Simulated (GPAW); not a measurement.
# GaSb: optical spectrum from first principles

Aim: the dielectric function of GaSb, and the optical constants that follow from it. The cell comes from an older database entry, whose edges can differ from later determinations, mostly by under a per cent.

Program: GPAW 26.7.0. Level of theory: DFT, PBE, plane-wave PAW (GPAW data sets), scalar-relativistic, RPA, optical limit. Results are calculated unless marked as measured.

The database entry behind the starting cell differs from later determinations by our own check (about 0.4 % long), so it need not match the best structure at ambient conditions.

### Step 1. Starting point

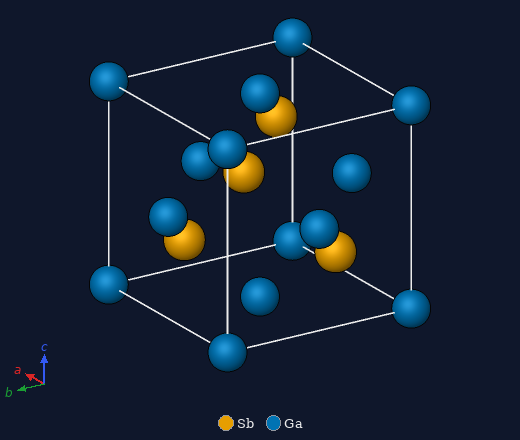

Start, viewed from a free direction; antimony orange, gallium blue. This picture shows the conventional cell, with its axes. Some periodic images of atoms are drawn too.

Structure file:

```
Sb Ga
1.0
     0.00000    3.05900    3.05900
     3.05900    0.00000    3.05900
     3.05900    3.05900    0.00000
Sb Ga
1 1
Direct
  0.75000 0.75000 0.75000
  0.00000 0.00000 0.00000
```

### Step 2. Ground state

The self-consistent density comes first; it also tells whether there is a gap, which decides the occupations and the need for a Drude term.

This step: DFT, PBE, plane-wave PAW (GPAW data sets), scalar-relativistic, ground state (GPAW 26.7.0).

Input file gs.py:

```python
from ase import Atoms
from ase.dft.bandgap import bandgap
from gpaw import GPAW, PW, FermiDirac

atoms = Atoms(['Sb', 'Ga'],
              cell=[[0.000000000000, 3.059000000000, 3.059000000000],
                    [3.059000000000, 0.000000000000, 3.059000000000],
                    [3.059000000000, 3.059000000000, 0.000000000000]],
              scaled_positions=[[0.750000000000, 0.750000000000, 0.750000000000],
                                [0.000000000000, 0.000000000000, 0.000000000000]],
              pbc=[True, True, True])
atoms.calc = GPAW(mode=PW(450), xc='PBE', kpts={'size': (6, 6, 6), 'gamma': True},
                  occupations=FermiDirac(0.05), maxiter=150, txt='gs.txt')
print('energy (eV)', atoms.get_potential_energy())
print('Fermi level (eV)', atoms.calc.get_fermi_level())
print('valence electrons', atoms.calc.get_number_of_electrons())
print('gap (eV)', bandgap(atoms.calc, output=None)[0])
print('direct gap (eV)', bandgap(atoms.calc, direct=True, output=None)[0])
atoms.calc.write('gs.gpw')
```

On the command line:

```
OMP_NUM_THREADS=1 python gs.py
```

Numbers of over 12 decimals in the logs are rounded to 6 here.

The program printed:

```text
__  _  _
 | _ |_)|_||  |
 |__||  | ||/\| - 26.7.0

Versions:
  Python: 3.12.14
  ASE:    3.29.0
  Numpy:  2.5.5
  Scipy:  1.18.1
  Libxc:  7.0.0

Input parameters:
  mode=PW(ecut=450.000000),
  kpts=MonkhorstPack(size=(6, 6, 6), gamma=True),
  maxiter=150,
  occupations=Occupations(name='fermi-dirac', width=0.05, fixmagmom=False),
  xc=XC(name='PBE')

Diagonalizing LCAO Hamiltonian
Converting LCAO to pw mode

                     Sb

       Ga

Atoms  # Å, Bohr magnetons
|   | symbol |        x |        y |        z |    initial magnetic moments |
| 0 |     Sb | 4.588500 | 4.588500 | 4.588500 | ( 0.0000,  0.0000,  0.0000) |
| 1 |     Ga | 0.000000 | 0.000000 | 0.000000 | ( 0.0000,  0.0000,  0.0000) |

Unit cell  # Å
| periodic |        x |        y |        z |  lengths |    angles |
|      yes | 0.000000 | 3.059000 | 3.059000 | 4.326079 | 60.000000 |
|      yes | 3.059000 | 0.000000 | 3.059000 | 4.326079 | 60.000000 |
|      yes | 3.059000 | 3.059000 | 0.000000 | 4.326079 | 60.000000 |

Number of symmetries: 24
Symmetry operations  # r_c * U_cc + t_c -> r_c
|    | kind |            matrix            |
|  0 |  E   |  1, 0, 0,  0, 1, 0,  0, 0, 1 |
|  1 |  σ   |  1, 0, 0,  0, 0, 1,  0, 1, 0 |
|  2 |  σ   |  1, 0,-1,  0, 1,-1,  0, 0,-1 |
|  3 |  C3  |  1, 0,-1,  0, 0,-1,  0, 1,-1 |
|  4 |  C3  |  1,-1, 0,  0,-1, 1,  0,-1, 0 |
|  5 |  σ   |  1,-1, 0,  0,-1, 0,  0,-1, 1 |
|  6 |  σ   |  0, 1, 0,  1, 0, 0,  0, 0, 1 |
|  7 |  C3  |  0, 1, 0,  0, 0, 1,  1, 0, 0 |
|  8 |  C2  |  0, 1,-1,  1, 0,-1,  0, 0,-1 |
|  9 |  S4  |  0, 1,-1,  0, 0,-1,  1, 0,-1 |
| 10 |  C3  |  0, 0, 1,  1, 0, 0,  0, 1, 0 |
| 11 |  σ   |  0, 0, 1,  0, 1, 0,  1, 0, 0 |
| 12 |  S4  |  0, 0,-1,  1, 0,-1,  0, 1,-1 |
| 13 |  C3  |  0, 0,-1,  0, 1,-1,  1, 0,-1 |
| 14 |  S4  |  0,-1, 1,  1,-1, 0,  0,-1, 0 |
| 15 |  C2  |  0,-1, 1,  0,-1, 0,  1,-1, 0 |
| 16 |  C3  |  0,-1, 0,  1,-1, 0,  0,-1, 1 |
| 17 |  S4  |  0,-1, 0,  0,-1, 1,  1,-1, 0 |
| 18 |  S4  | -1, 1, 0, -1, 0, 1, -1, 0, 0 |
| 19 |  C3  | -1, 1, 0, -1, 0, 0, -1, 0, 1 |
| 20 |  C3  | -1, 0, 1, -1, 1, 0, -1, 0, 0 |
| 21 |  S4  | -1, 0, 1, -1, 0, 0, -1, 1, 0 |
| 22 |  σ   | -1, 0, 0, -1, 1, 0, -1, 0, 1 |
| 23 |  C2  | -1, 0, 0, -1, 0, 1, -1, 1, 0 |

BZ-sampling:
  Number of BZ points: 216
  Number of IBZ points: 16

  Monkhorst-Pack size: [6, 6, 6]
  Monkhorst-Pack shift: [0.083333, 0.083333, 0.083333]

K-points  # in reciprocal-cell coordinates
|     |                                coordinates |     weight |
|   0 | (  0.00000000,   0.00000000,   0.00000000) | 0.00462963 |
|   1 | (  0.16666667,   0.16666667,   0.00000000) | 0.02777778 |
|   2 | (  0.16666667,   0.16666667,   0.16666667) | 0.03703704 |
|   3 | (  0.33333333,   0.16666667,   0.16666667) | 0.05555556 |
|   4 | (  0.33333333,   0.33333333,  -0.33333333) | 0.05555556 |
|   5 | (  0.33333333,   0.33333333,   0.00000000) | 0.02777778 |
|   6 | (  0.33333333,   0.33333333,   0.16666667) | 0.11111111 |
|   7 | (  0.33333333,   0.33333333,   0.33333333) | 0.03703704 |
|   8 | (  0.50000000,   0.33333333,  -0.33333333) | 0.11111111 |
|   9 | (  0.50000000,   0.33333333,  -0.16666667) | 0.05555556 |
| ... |                                            |            |
|  15 | (  0.50000000,   0.50000000,   0.50000000) | 0.01851852 |

Plane wave coefficients: 1258
Cutoff: 450.000000 eV

Spin-components: 1 (collinear spins)
Bands:           13
Projectors:      11
Spin-degeneracy: 2
Datatype:        complex128

Parallelization:
  kpt:    1
  domain: 1
  band:   1

Density:
  Valence electrons: 18.0
  Components: 1
  Grid points: [24 24 24]
  Charge: 0.0  # |e|

Potential:
  Grid points: [24 24 24]

species:
  Sb:
    name:    Antimony
    id:
    Z:       51.0
    valence: 15
    core:    36
    charge:  0.0  # [|e|]
    compensation charges:
      type: gauss
      rc: 0.36  # [Å]
      lmax: 2
    cutoffs:
      filter: 2.23  # [Å]
      core: 2.23  # [Å]
    projectors
    | kind |    occ | energy [eV] | rcut [Å] |
    |   5s |  2.000 |     -12.815 |    1.154 |
    |   5p |  3.000 |      -4.830 |    1.233 |
    |   4d | 10.000 |     -33.514 |    1.196 |
    |    s |        |      14.396 |    1.154 |
    |    p |        |      22.381 |    1.233 |
    |    d |        |      -6.303 |    1.196 |

    Using partial waves for Sb as LCAO basis

  Ga:
    name:    Gallium
    id:
    Z:       31.0
    valence: 3
    core:    28
    charge:  0.0  # [|e|]
    compensation charges:
      type: gauss
      rc: 0.37  # [Å]
      lmax: 2
    cutoffs:
      filter: 2.06  # [Å]
      core: 4.17  # [Å]
    projectors
    | kind |    occ | energy [eV] | rcut [Å] |
    |   4s |  2.000 |      -8.945 |    1.164 |
    |   4p |  1.000 |      -2.580 |    1.164 |
    |    s |        |      18.266 |    1.164 |
    |    p |        |      24.631 |    1.164 |
    |    d |        |       0.000 |    1.164 |

    Using partial waves for Ga as LCAO basis

Reference energy: -229166.229777  # eV

eigensolver:
  PPCG
  Converge bands: occupied
  niter=2

density mixing:
  MSR1-Mixer
  Pratt-step length: 0.05
  Maximum mixing coefficient: 0.75
  Old densities: 10
  SVD Regularization: 0.005
  Good broyden scale: 1.0
  Trust region scale: 1.0
  Backstep threshold: 4.0
  History deletion threshold: 6.0
  Fourier metric: weight=20.0, sigma=0.015

occupation numbers:
  Fermi-Dirac:
    width: 0.0500  # eV

poisson solver:
  ecut: 3600.000000  # eV

xc functional:
  name: PBE with 2 nearest neighbor stencil

convergence criteria:
- Maximum [total energy] change in last 3 cyles: 0.0005 eV / valence electron
- Maximum integral of absolute [dens]ity change: 0.0001 electrons / valence electron
- Maximum integral of absolute [eigenst]ate change: 4e-08 eV^2 / valence electron
maximum number of iterations: 150

SCF iterations
|iter     |      energy | eigst |  dens |
|iter:   1||   -7.591649 | +0.25 |       |
|iter:   2||   -7.595449 | -2.07 | -1.28 |
|iter:   3||   -7.575909 | -2.48 | -1.31 |
|iter:   4||   -7.578590 | -3.10 | -1.85 |
|iter:   5||   -7.579212c| -3.97 | -2.54 |
|iter:   6||   -7.579274c| -4.98 | -3.09 |
|iter:   7||   -7.579274c| -6.17 | -4.09c|
|iter:   8||   -7.579275c| -6.99 | -4.50c|
|iter:   9||   -7.579275c| -8.22c| -5.14c|

Converged in 9 steps
SCF loop duration: 2.541 s (0.282 s/step)
Energy contributions relative to reference atoms: (reference = -229166.229777)

Energy contributions:
  Kinetic:          13.156091
  Coulomb:         -11.548178
  Zero:              0.211370
  External:          0.000000
  Xc:               -9.398084
  Entropy:          -0.000946
  Spinorbit:         0.000000
  ----------------------------
  Free energy:      -7.579748
  Extrapolated:     -7.579275

dipole moment: (-11.037034, -11.037034, -11.037034)  # |e|*Ang

Fermi level: 4.971
Eigenvalues  # (at kpt = [0.000, 0.000, 0.000])
| band index |      eig [eV] | occ [0-2] |
|          0 |       -23.849 |     2.000 |
|          1 |       -23.849 |     2.000 |
|          2 |       -23.849 |     2.000 |
|          3 |       -23.833 |     2.000 |
|          4 |       -23.833 |     2.000 |
|          5 |        -6.556 |     2.000 |
|          6 |         4.887 |     1.683 |
|          7 |         4.887 |     1.683 |
|          8 |         4.887 |     1.683 |
|          9 |         4.976 |     0.948 |
|         10 |         7.701 |     0.000 |
|         11 |         7.701 |     0.000 |
|         12 |         7.701 |     0.000 |

Gap: 0.089 eV
Transition (v -> c):
  (s=0, k=0, n=8, [0.00, 0.00, 0.00]) -> (s=0, k=0, n=9, [0.00, 0.00, 0.00])
No difference between direct/indirect transitions

--- standard output ---
energy (eV) -7.579275
Fermi level (eV) 4.970558
valence electrons 18.0
gap (eV) 0.088631
direct gap (eV) 0.088631
```

It took 4.1 s on 1 thread of AMD EPYC 9R45, shared host; peak memory 0.15 GiB.

This step gave:

- energy: -7.579 eV
- Fermi energy: 4.971 eV
- electrons: 18

The gap, 0.09 eV, is so small that the occupations stay smeared, and the carriers that the smearing makes get a Drude term.

### Step 3. Bands for the response

The response needs many more empty bands than the density does.

This step: DFT, PBE, plane-wave PAW (GPAW data sets), scalar-relativistic, bands at fixed density (GPAW 26.7.0).

Input file nscf.py:

```python
from ase.dft.bandgap import bandgap
from gpaw import GPAW, FermiDirac

calc = GPAW('gs.gpw').fixed_density(kpts={'size': (12, 12, 12), 'gamma': True}, nbands=44, convergence={'bands': 38},
                                    occupations=FermiDirac(0.05), txt='nscf.txt')
print('gap (eV)', bandgap(calc, output=None)[0])
print('direct gap (eV)', bandgap(calc, direct=True, output=None)[0])
print('top band over the Fermi level (eV)', min(calc.get_eigenvalues(kpt=k)[37] for k in range(len(calc.get_ibz_k_points()))) - calc.get_fermi_level())
calc.write('full.gpw', mode='all')
```

On the command line:

```
OMP_NUM_THREADS=1 python nscf.py
```

The program printed:

```text
Diagonalizing LCAO Hamiltonian
Converting LCAO to pw mode
convergence criteria:
- Maximum integral of absolute [eigenst]ate change: 4e-08 eV^2 / valence electron
maximum number of iterations: 150

SCF iterations
|iter     |      energy | eigst |  dens |
|iter:   1||             | +3.64 |       |
|iter:   2||             | +2.27 |       |
|iter:   3||             | +1.37 |       |
|iter:   4||             | +0.57 |       |
|iter:   5||             | -0.12 |       |
|iter:   6||             | -0.84 |       |
|iter:   7||             | -1.53 |       |
|iter:   8||             | -2.27 |       |
|iter:   9||             | -3.01 |       |
|iter:  10||             | -3.76 |       |
|iter:  11||             | -4.53 |       |
|iter:  12||             | -5.28 |       |
|iter:  13||             | -5.98 |       |
|iter:  14||             | -6.63 |       |
|iter:  15||             | -7.20 |       |
|iter:  16||             | -7.64c|       |
SCF steps: 16
  __  _  _
 | _ |_)|_||  |
 |__||  | ||/\| - 26.7.0

Versions:
  Python: 3.12.14
  ASE:    3.29.0
  Numpy:  2.5.5
  Scipy:  1.18.1
  Libxc:  7.0.0

Input parameters:
  mode=PW(ecut=450.000000),
  convergence={'bands': 38},
  gpts=array([24, 24, 24]),
  kpts=MonkhorstPack(size=(12, 12, 12), gamma=True),
  maxiter=150,
  nbands=44,
  occupations=Occupations(name='fermi-dirac', width=0.05, fixmagmom=False),
  parallel={},
  xc=XC(name='PBE')

--- standard output ---
gap (eV) 0.088631
direct gap (eV) 0.088631
top band over the Fermi level (eV) 28.272496
```

Wall time 53 s (1 thread); peak memory 0.23 GiB.

### Step 4. Dielectric function, RPA

Local fields let the induced charge screen the field inside the cell, which as a rule lowers ε, most along directions where the density is uneven.

This step: DFT, PBE, plane-wave PAW (GPAW data sets), scalar-relativistic, RPA, optical limit (GPAW 26.7.0).

Input file df.py:

```python
from gpaw.response.df import DielectricFunction

df = DielectricFunction('full.gpw', frequencies={'type': 'nonlinear', 'domega0': 0.03, 'omega2': 8},
                        ecut=50,
                        eta=0.2,
                        nbands=38,
                        rate=0.1,
                        txt='df.txt')
for direction in ['x']:
    df.get_dielectric_function(xc='RPA', direction=direction, filename=f'df_{direction}.csv')
```

On the command line:

```
OMP_NUM_THREADS=1 python df.py
```

The program printed:

```text
Using integrator: PointIntegrator
NonLinearFrequencyDescriptor(from 0.000 to 60.499 eV, 489 points)
Nonperiodic BCs:  [False False False]
Using integrator: PointIntegrator
NonLinearFrequencyDescriptor(from 0.000 to 60.499 eV, 489 points)
Nonperiodic BCs:  [False False False]
Using integrator: PointIntegrator

Calculating chi0 body with:
    Ground state adapter containing:
    Number of spins: 1
    Number of kpoints: 1728
    Number of irreducible kpoints: 72
    Number of completely occupied states: 6
    Number of partially occupied states: 10

    Linear response parametrization:
    q_c: [0.0, 0.0, 0.0]
    Number of frequency points: 489
    Planewave cutoff: 50.0
    Number of bands: 38
    Number of planewaves: 59
    Broadening (eta): 0.2

Integrating chi0 body.

Symmetries of q_c:
    Direct symmetries (Uq -> q): 24
    Indirect symmetries (TUq -> q): 24
In total 48 allowed symmetries.

72 groups of equivalent kpoints. 95.833333% reduction.

Integral kind: spectral function

Calculating chi0 optical extensions with:
    Ground state adapter containing:
    Number of spins: 1
    Number of kpoints: 1728
    Number of irreducible kpoints: 72
    Number of completely occupied states: 6
    Number of partially occupied states: 10

    Linear response parametrization:
    Number of frequency points: 489
    Planewave cutoff: 50.0
    Number of bands: 38
    Number of planewaves: 59
    Broadening (eta): 0.2
Integrating chi0 head and wings.

Symmetries of q_c:
    Direct symmetries (Uq -> q): 24
    Indirect symmetries (TUq -> q): 24
In total 48 allowed symmetries.

72 groups of equivalent kpoints. 95.833333% reduction.

Integral kind: spectral function wings

Calculating drude chi0 with:
    Number of frequency points:489
    Plasma frequency decay rate: 0.1 eV

    Ground state adapter containing:
    Number of spins: 1
    Number of kpoints: 1728
    Number of irreducible kpoints: 72
    Number of completely occupied states: 6
    Number of partially occupied states: 10

Symmetries of q_c:
    Direct symmetries (Uq -> q): 24
    Indirect symmetries (TUq -> q): 24
In total 48 allowed symmetries.

72 groups of equivalent kpoints. 95.833333% reduction.

Integral kind: intraband
Plasma frequency:
[[0.21+0.j 0.  -0.j 0.  +0.j]
 [0.  -0.j 0.21+0.j 0.  +0.j]
 [0.  +0.j 0.  +0.j 0.21+0.j]]
```

The job ended after 9.3 s (1 thread; peak memory 0.31 GiB).

Some rows of df_x.csv (energy; Re and Im without local fields; Re and Im with them):

```text
0.000000, 64.037632, 0.000000, 62.227323, 0.000000
0.460735, 13.964973, 7.058063, 12.161228, 6.972368
0.943989, 20.511329, 6.147893, 18.439379, 5.777038
1.451455, 20.945112, 15.352347, 18.903221, 14.079245
1.984998, 12.230717, 12.905888, 10.355530, 11.727580
2.546682, 10.412408, 13.647849, 8.663252, 11.904480
3.138794, 9.724279, 19.990090, 8.799462, 16.273999
3.763875, -1.622564, 18.399966, -0.109338, 15.965801
4.424758, -6.398116, 12.301335, -5.164723, 11.722199
5.124608, -5.804809, 7.600374, -4.808908, 7.166295
5.866977, -5.595687, 5.762438, -4.374796, 5.966966
6.655862, -3.432446, 2.931107, -3.042910, 2.802544
7.495775, -2.549561, 2.520394, -2.053096, 2.306931
8.391833, -2.292389, 1.668386, -1.854247, 1.735268
9.349861, -1.764298, 1.273399, -1.366022, 1.377882
10.376517, -1.107930, 0.789879, -0.927857, 0.816760
11.479449, -0.727020, 0.590425, -0.544379, 0.574470
12.667487, -0.482239, 0.370499, -0.341724, 0.464160
13.950874, -0.194655, 0.289538, -0.069874, 0.337129
```

The Im ε, E ∥ x has structure finer than the step of the table below, so its rows give means over 1 eV, whole bins alone (the curve runs from 0.305 to 15.0 eV). Peaks (eV: height): 1.6: 16.3, 3.6: 18.0.

Sum at mesh points, not converged in k. The Im ε, E ∥ x by photon energy; means over each step:

```csv
photon energy (eV),"Im ε, E ∥ x"
1,7.14
2,12.9
3,14.5
4,15.1
5,7.88
6,4.79
7,2.49
8,1.99
9,1.36
10,0.932
11,0.670
12,0.543
13,0.401
14,0.329
```

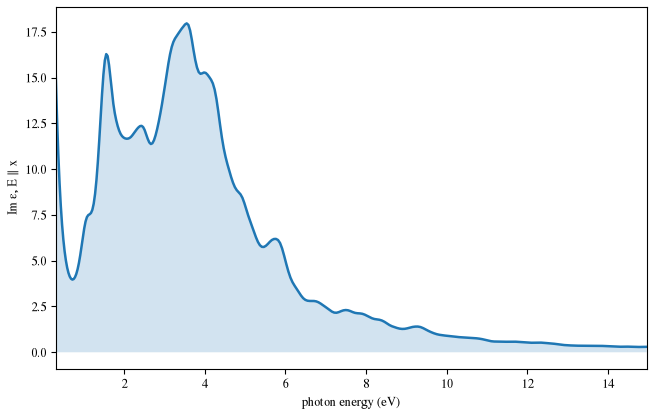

Im ε, E ∥ x, plotted against photon energy.

Values under 1 per cm are given as 1; sum at mesh points, not converged in k. Table of absorption coefficient, E ∥ x by photon energy:

```csv
photon energy (eV),"absorption coefficient, E ∥ x (1/cm)"
1.99,3.3e5
3.98,1.1e6
6.02,1.5e6
8.03,1.3e6
10.03,1.1e6
12.02,9.1e5
14.04,6.3e5
```

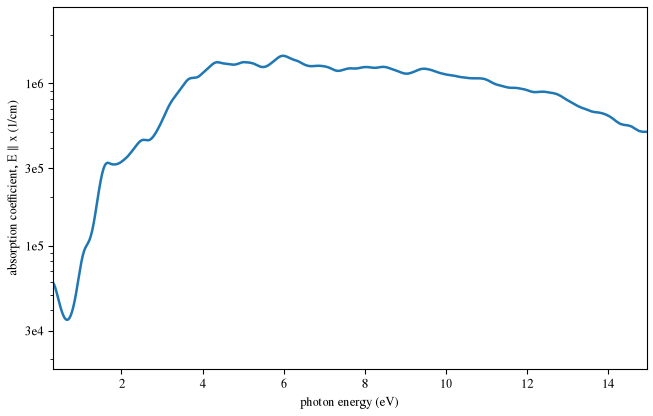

Absorption coefficient, E ∥ x, plotted against photon energy.

The reflectivity at normal incidence, E ∥ x has structure finer than the step of the table below, so its rows give means over 1 eV, whole bins alone (the curve runs from 0.305 to 15.0 eV). Peaks (eV: height): 1.5: 45.9, 4.4: 55.9, 6.1: 60.7, 9.8: 51.9.

Sum at mesh points, not converged in k. Table of reflectivity at normal incidence, E ∥ x by photon energy; means over each step:

```csv
photon energy (eV),"reflectivity at normal incidence, E ∥ x (%)"
1,39.9
2,41.0
3,43.0
4,51.9
5,54.3
6,56.4
7,53.5
8,49.4
9,48.7
10,49.9
11,47.0
12,40.2
13,37.7
14,28.0
```

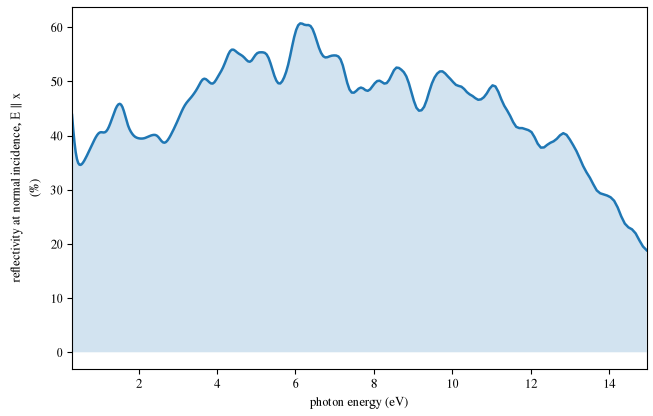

Reflectivity at normal incidence, E ∥ x against photon energy.

Sum at mesh points, not converged in k. The loss function −Im 1/ε at q → 0, E ∥ x by energy loss; read off at these points:

```csv
energy loss (eV),"loss function −Im 1/ε at q → 0, E ∥ x"
1.0,0.0172
2.0,0.0479
3.0,0.0467
4.0,0.0652
5.0,0.0914
6.0,0.103
7.0,0.180
8.0,0.251
9.0,0.377
10.0,0.448
11.0,0.633
12.0,1.13
13.0,1.80
14.0,2.92
14.7,3.31
```

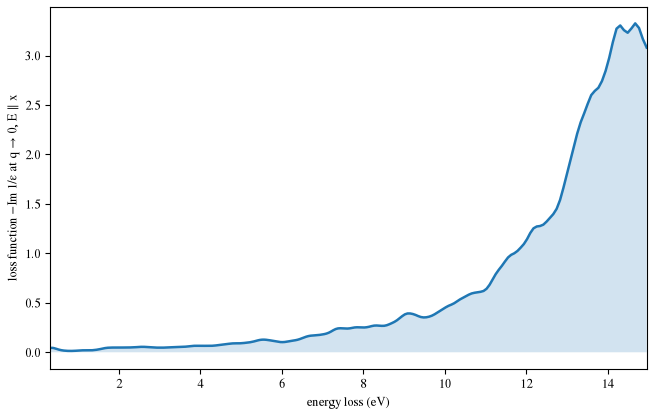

Loss function −Im 1/ε at q → 0, E ∥ x, plotted against energy loss.

The Im ε, E ∥ x has structure finer than the step of the table below, so its rows give means over 1 eV, whole bins alone (the curve runs from 0.305 to 15.0 eV). Peaks (eV: height): without local fields 1.6: 17.5, 3.5: 21.4; with local fields 1.6: 16.3, 3.6: 18.0.

Sum at mesh points, not converged in k. Im ε, E ∥ x against photon energy; means over each step:

```csv
photon energy (eV),without local fields,with local fields
1,7.64,7.14
2,14.2,12.9
3,17.4,14.5
4,16.9,15.1
5,8.50,7.88
6,4.80,4.79
7,2.65,2.49
8,2.04,1.99
9,1.33,1.36
10,0.858,0.932
11,0.649,0.670
12,0.508,0.543
13,0.346,0.401
14,0.289,0.329
```

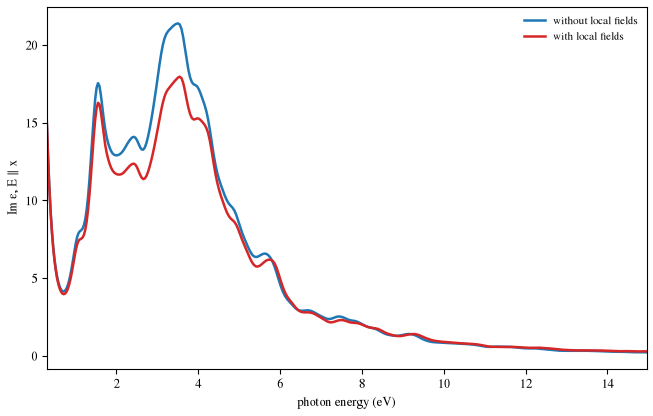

Im ε, E ∥ x, plotted against photon energy.

Optical constants at common wavelengths, from n + ik = √ε:

```csv
wavelength (nm),n,k,R (%),1/α
1064,4.34,0.872,40.7,97 nm
633,3.61,1.633,39.6,31 nm
450,3.53,1.654,39.3,22 nm
405,3.72,2.049,43.8,16 nm
308,2.65,2.875,50.9,8.5 nm
248,1.50,2.665,55.0,7.4 nm
193,0.73,2.063,59.8,7.4 nm
```

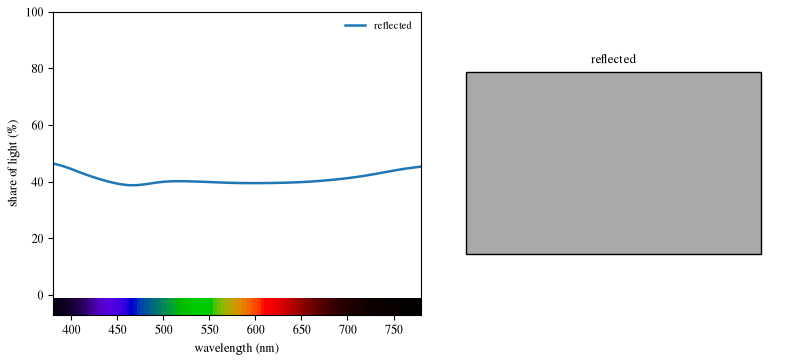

Light reflected across the visible range, with the colour that it makes of daylight (sRGB).

In reflection the computed colour is grey: x = 0.312, y = 0.329, luminous reflectivity 40 %.

### Step 5. Results

In words: At this level (PBE, RPA) GaSb is a semimetal or has a tiny gap, with few carriers whose number hangs on mesh and smearing,. The mesh is too coarse to trust the carriers' weight, the reflectivity or the colour to better than tens of per cent. In reflection the computed colour is grey: x = 0.312, y = 0.329, luminous reflectivity 40 %. The carriers' damping of 0.1 eV is typed, not computed; it shapes the response at the lowest energies. Spin-orbit coupling is left out although heavy atoms are present. The gap is so small that the smearing puts carriers across it; at a true gap they would be absent, and excitons are missing too. GPAW's carrier term has the form −ωp²/(ω + i·rate)², which damps like twice the rate and fails at low energy, so the curves leave the lowest energies out. The sum runs over mesh points 0.15 Å⁻¹ apart with no interpolation, so peaks are partly noise of the mesh, and the Drude plasma energy, a sum over the Fermi surface, isn't converged.

[Machine, clock and banner lines and Python warnings are left out of the logs.]

[Logs are printed without paths, hosts, clocks, repeated set-up lines and the standing remarks that a program may print on its own settings, such as how far it seeks lower states.]

[Hosts, paths, dates, database ids (printed as entryN), source tags and the programs' standing remarks are cut or masked in the printed files.]
